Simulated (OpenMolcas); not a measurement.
# Au²⁺ among point charges: CASSCF and CASPT2 levels and susceptibility

Aim: the splitting of the states of Au²⁺ in the field of 4 point charges, its lowest levels with spin-orbit coupling and its magnetic susceptibility.

Program: OpenMolcas 26.06. Level of theory: state-averaged CASSCF and CASPT2, spin-orbit coupling by RASSI with atomic mean-field integrals. These are calculated values, not measurements, unless marked.

## (1) What is computed

- Species: Au²⁺ (gold, Z = 79, 77 electrons)
- Basis: ANO-RCC-VDZP [7s6p4d2f], 59 functions
- Scalar Hamiltonian: DKH2, point nucleus
- Inactive shells: 1s 2s 2p 3s 3p 3d 4s 4p 4d 4f 5s 5p
- Active space: 9 electrons in 5 orbitals (5d)
- Some configurations of this space: 5d9
- Orbitals: optimised for each spin and parity, averaged over all roots

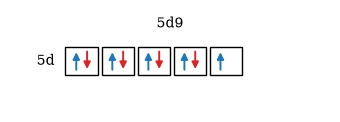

Outer shells as boxes.

The ion sits among 4 point charges of -2 e arranged as a tetrahedron (Td), 2.05 Å from the ion.

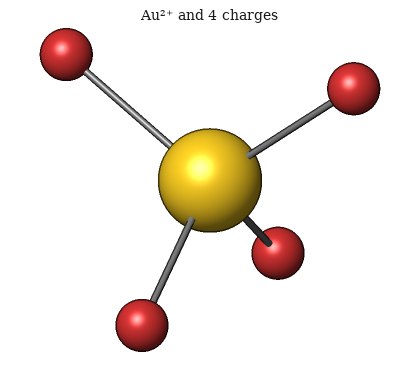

The ion and the point charges (red).

The work runs as a chain of OpenMolcas steps in one folder; each step below is one input file. Labels, J, g values, rates, χT and fits are worked out afterwards by a script from the matrices that RASSI stores.

## (2) Basis and integrals

File a.inp:

```
&GATEWAY
Coord
1

Au 0.0 0.0 0.0
Basis=ANO-RCC-VDZP
Group=NoSym
NoMove
AngMom=0.0 0.0 0.0
AMFI
XField
4 Angstrom 0
1.183568 1.183568 1.183568 -2.000000
1.183568 -1.183568 -1.183568 -2.000000
-1.183568 1.183568 -1.183568 -2.000000
-1.183568 -1.183568 1.183568 -2.000000
&SEWARD
```

Run with:

```bash
OMP_NUM_THREADS=1 MOLCAS_MEM=1689 MOLCAS_PROJECT=a pymolcas a.inp > a.log
```

Log:

```text
Basis set label: AU.ANO-RCC...7S6P4D2F.

      Electronic valence basis set:
      ------------------
      Associated Effective Charge  79.000000 au
      Associated Actual Charge     79.000000 au
      Nuclear Model: Point charge

      Shell  nPrim  nBasis  Cartesian Spherical Contaminant
         s      24       7        X
         p      21       6        X
         d      15       4                 X
         f      11       2                 X
                  Relativistic Douglas-Kroll-Hess integrals:
                    - DKH order of Hamiltonian: 2
                    - DKH order of Properties : 0
                  Atomic mean-field integrals
```

## (3) Reference wave functions, doublets, 5 roots

File a.inp:

```
&RASSCF
FileOrb=start.orb
Symmetry=1
Spin=2
nActEl=9 0 0
Inactive=34
Ras2=5
CIRoot=5 5 1
SDav=5
CIMx=300
Iter=120 100
PrWF=0.3
OrbListing=Nothing
MaxOrb=0
>>> COPY $Project.JobIph JOB001
```

start.orb holds the contracted functions of the basis, ordered by shell, or the orbitals of the step before.

Log, shortened:

```text
[...]
      Number of active orbitals                  5
[...]
      Spin quantum number                      0.5
[...]
      Active orbitals                            5
[...]
      Number of CSFs                             5
      Number of root(s) required                 5
[...]
      Convergence after 10 iterations
[...]
      Natural orbitals and occupation numbers for root  1
      sym 1:   2.000000   2.000000   2.000000   1.000000   2.000000
      Natural orbitals and occupation numbers for root  2
      sym 1:   2.000000   1.000000   2.000000   2.000000   2.000000
      Natural orbitals and occupation numbers for root  3
      sym 1:   1.000000   2.000000   2.000000   2.000000   2.000000
::    RASSCF root number  1 Total energy: -18996.82646248
::    RASSCF root number  2 Total energy: -18996.82646248
::    RASSCF root number  3 Total energy: -18996.82646248
::    RASSCF root number  4 Total energy: -18996.81283403
::    RASSCF root number  5 Total energy: -18996.81283403
```

## (4) State interaction with spin-orbit coupling

File a.inp:

```
&RASSI
NrOfJobIphs=1 5
1 2 3 4 5
IphNames
JOB001
EJob
SpinOrbit
DIPRint=1.0
SOCoupling=1000.0
Subsets=2
Property=9
'ANGMOM' 1 'ANGMOM' 2 'ANGMOM' 3 'MLTPL  1' 1 'MLTPL  1' 2 'MLTPL  1' 3
'AMFI' 1 'AMFI' 2 'AMFI' 3
SOProperty=3
'ANGMOM' 1 'ANGMOM' 2 'ANGMOM' 3
```

Run with:

```bash
OMP_NUM_THREADS=1 MOLCAS_MEM=1689 MOLCAS_PROJECT=a pymolcas a.inp > a.log
```

Log, shortened:

```text
SPIN-FREE ENERGIES:
  (Shifted by EMIN (a.u.) =     -18996.8264624835)
 SF State       Relative EMIN(au)   Rel lowest level(eV)    D:o, cm**(-1)      L_eff
     1             0.0000000000        0.0000000000              0.0000         2.0
     2             0.0000000000        0.0000000000              0.0000         2.0
     3             0.0000000000        0.0000000000              0.0000         2.0
     4             0.0136284578        0.3708492297           2991.1008         2.0
     5             0.0136284578        0.3708492297           2991.1008         2.0
     Dipole printing threshold changed to   1.00000000E+00
[...]
Eigenvalues of complex Hamiltonian:
   -----------------------------------
  (Shifted by EMIN (a.u.) =     -18996.8264624835)
 SO State       Relative EMIN(au)   Rel lowest level(eV)    D:o, cm**(-1)     J-value
     1            -0.0236403274        0.0000000000              0.0000         1.9
     2            -0.0236403274        0.0000000000              0.0000         1.9
     3            -0.0166234395        0.1909392467           1540.0289         1.7
     4            -0.0166234395        0.1909392467           1540.0289         2.2
     5            -0.0166234395        0.1909392467           1540.0289         1.7
     6            -0.0166234395        0.1909392467           1540.0289         2.2
     7             0.0420720610        1.7881251800          14422.2022         0.8
     8             0.0420720610        1.7881251800          14422.2022         0.8
     9             0.0420720610        1.7881251800          14422.2022         1.4
    10             0.0420720610        1.7881251800          14422.2022         1.4
Weights of the five most important spin-orbit-free states for each spin-orbit state.
[...]
```

Time for these steps: 1.9 s (1 thread of Intel Xeon Platinum 8559C (Emerald Rapids), shared host).

Spin-free states, with their symmetry labels:

```csv
state,degeneracy,E (cm-1),free-ion L (%)
2T2,3,0,D (100)
2E,2,2991,D (100)
```

With spin-orbit coupling:

```tsv
E (cm-1)	Degeneracy	Label	2S+1	g
0.0	2	Γ7	2	1.97 1.97 1.97
1540	4	Γ8	2	
14422	4	Γ8	2
```

Principal g values are given for doublets only; a zero marks a field direction without first-order Zeeman splitting.

Powder χT (cm³ K/mol): 0.36 at 2 K, 0.37 at 5 K, 0.37 at 10 K, 0.38 at 20 K, 0.42 at 50 K, 0.47 at 100 K, 0.53 at 150 K, 0.58 at 200 K, 0.64 at 250 K, 0.69 at 300 K.

A ligand-field fit to the states below 45000 cm-1 gives 10Dq = -2991 cm-1, the gap between the two states.

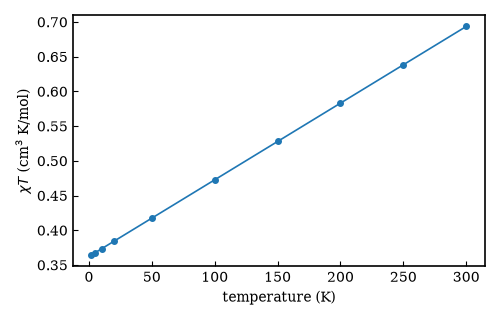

χT against temperature.

## (5) CASPT2: IPEA 0.25, imaginary shift 0.1 (closed shells correlated: 4f 5s 5p)

File a.inp:

```
>>> COPY JOB001 $Project.JobIph
&CASPT2
Multistate=5 1 2 3 4 5
NoMult
Frozen=23
IPEA=0.25
Imaginary=0.1
MaxIter=60
WThr=0.0 0.3 0.05
PrWF=0.5
NoMix
```

Run with:

```bash
OMP_NUM_THREADS=1 MOLCAS_MEM=1689 MOLCAS_PROJECT=a pymolcas a.inp > a.log
```

Log:

```text
Orbital specifications:
      -----------------------

      Symmetry species                           1
                                                 a
      Frozen orbitals                           23
      Inactive orbitals                         11
      Active orbitals                            5
      Secondary orbitals                        20
      Deleted orbitals                           0
      Number of basis functions                 59
Type of calculation                        SS-CASPT2
      Fock operator                              state-specific
      IPEA shift                                 0.25
      Real shift                                 0.00
      Imaginary shift                            0.10
      The input orbitals will be transformed to quasi-canonical
Reference energy:      -18996.8264624835
      E2 (Non-variational):      -0.3570027121
      Shift correction:          -0.0002228739
      E2 (Variational):          -0.3572255860
      Total energy:          -18997.1836880696
      Residual norm:              0.0000002725
      Reference weight:           0.92616
      Contributions to the CASPT2 correlation energy
      Active & Virtual Only:         -0.1951543414
      One Inactive Excited:          -0.1052212884
      Two Inactive Excited:          -0.0566270823
Reference energy:      -18996.8264624835
      E2 (Non-variational):      -0.3569742136
      Shift correction:          -0.0002195468
      E2 (Variational):          -0.3571937604
      Total energy:          -18997.1836562439
      Residual norm:              0.0000002762
      Reference weight:           0.92625
      Contributions to the CASPT2 correlation energy
      Active & Virtual Only:         -0.1951249676
      One Inactive Excited:          -0.1052215920
      Two Inactive Excited:          -0.0566276540
::    CASPT2 Root  1     Total energy: -18997.18368807
::    CASPT2 Root  2     Total energy: -18997.18365624
::    CASPT2 Root  3     Total energy: -18997.18370977
::    CASPT2 Root  4     Total energy: -18997.16892498
::    CASPT2 Root  5     Total energy: -18997.16868024
```

This run: 1.3 s of run time, 1 thread of Intel Xeon Platinum 8559C (Emerald Rapids), shared host.

SS-CASPT2: lowest energy less the reference's lowest, -0.3572 hartree; reference weights 0.926 to 0.927.

Spin-free states, with their symmetry labels:

```csv
state,degeneracy,E (cm-1),free-ion L (%)
2T2,3,0,D (100)
2E,2,3266,D (100)
```

With spin-orbit coupling:

| E (cm-1) | Degeneracy | Label | 2S+1 | g |
| --- | --- | --- | --- | --- |
| 0 | 2 | Γ7 | 2 | 1.97 1.97 1.97 |
| 1670 | 4 | Γ8 | 2 |  |
| 14570 | 4 | Γ8 | 2 |  |

Powder χT (cm³ K/mol): 0.36 at 2 K, 0.37 at 5 K, 0.37 at 10 K, 0.38 at 20 K, 0.41 at 50 K, 0.46 at 100 K, 0.52 at 150 K, 0.57 at 200 K, 0.62 at 250 K, 0.67 at 300 K.

A ligand-field fit to the states below 45000 cm-1 gives 10Dq = -3266 cm-1, the gap between the two states.

## (6) The methods side by side

A. CASSCF
B. SS-CASPT2, IPEA 0.25, imaginary shift 0.1 (closed shells correlated: 4f 5s 5p)

```csv
method,ground state,first state of that spin (cm-1),first gap with spin-orbit (cm-1),χT at 300 K
A,2T2,2E 2991,1540.0,0.69
B,2T2,2E 3266,1671.9,0.67
```

## (7) Outcome

```
                                            quantity                                                                           value
                                              method  SS-CASPT2, IPEA 0.25, imaginary shift 0.1 (closed shells correlated: 4f 5s 5p)
                              spin-free ground state                                                 2T2, 3-fold in its orbital part
first state of the same spin within the active space                                                                 2E at 3270 cm⁻¹
                                        lowest level                                                 2-fold Γ7, g = 1.97, 1.97, 1.97
                                          next level                                                                     1671.9 cm⁻¹
                                         χT at 300 K                                                                  0.67 cm³ K/mol
                           effective moment at 300 K                                                                         2.31 μB
```

Cost by method:

```csv
method,time of its own steps,time with the reference
A. CASSCF,1.9 s,1.9 s
"B. SS-CASPT2, IPEA 0.25, imaginary shift 0.1, +4f 5s 5p",1.3 s,3.2 s
```

Times are of one thread on a shared host.

The spin-free ground state (2T2) comes to 100 % from free-ion D terms and keeps the highest spin of the shell. χT at 300 K is 0.67, against 0.38 cm³ K/mol for the spin alone, so orbital moment adds to it. A ligand-field fit to the states below 45000 cm-1 gives 10Dq = -3266 cm-1, the gap between the two states. CASPT2 does not keep the components of a term degenerate, and the means are used. The field of point charges can differ much from that of real complexes. This is an electrostatic model: the charges have no orbitals.
